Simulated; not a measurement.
# A hop: V_Zn in CaZn₂P₂

A Zn vacancy in CaZn₂P₂ (P3̄m1), in a supercell of 40 atoms with charge −2. A path for a Zn atom between two relaxed sites was found by the nudged elastic band method with five images, the highest of which climbs to the saddle (LDA). Points are images; the line only guides the eye.

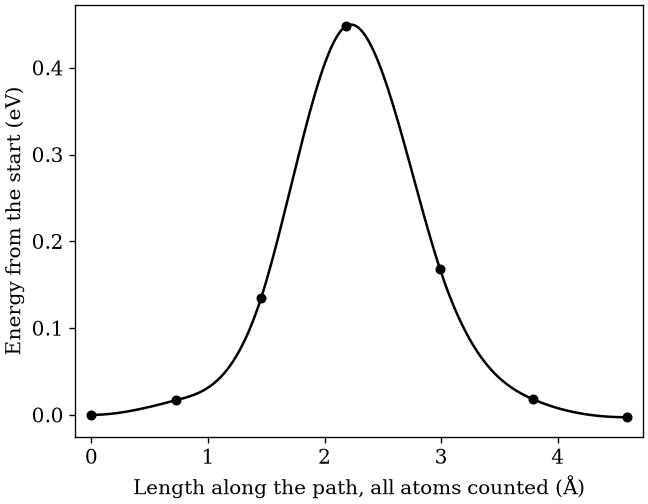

The barrier is 0.45 eV, the same both ways to within 0.01 eV. At the highest image the moving Zn atom is 2.27 Å from its nearest neighbour, a P atom, against 2.35 Å at the start. With an assumed attempt frequency of 10¹³ per second, that means about 3.0 × 10⁸ hops per second at 500 K. Charged cells stand in a uniform background. The host's structure is taken as given; whether CaZn₂P₂ has it at room conditions isn't tested.

Unless a measurement is named, the values are calculated.

Run time: 6.2 min on 4 threads of Arm Neoverse V2, shared host (nudged elastic band, LDA, Ca8Zn15P16, 39 atoms, charge -2, k-mesh 1×1×1, cutoff 420 eV).
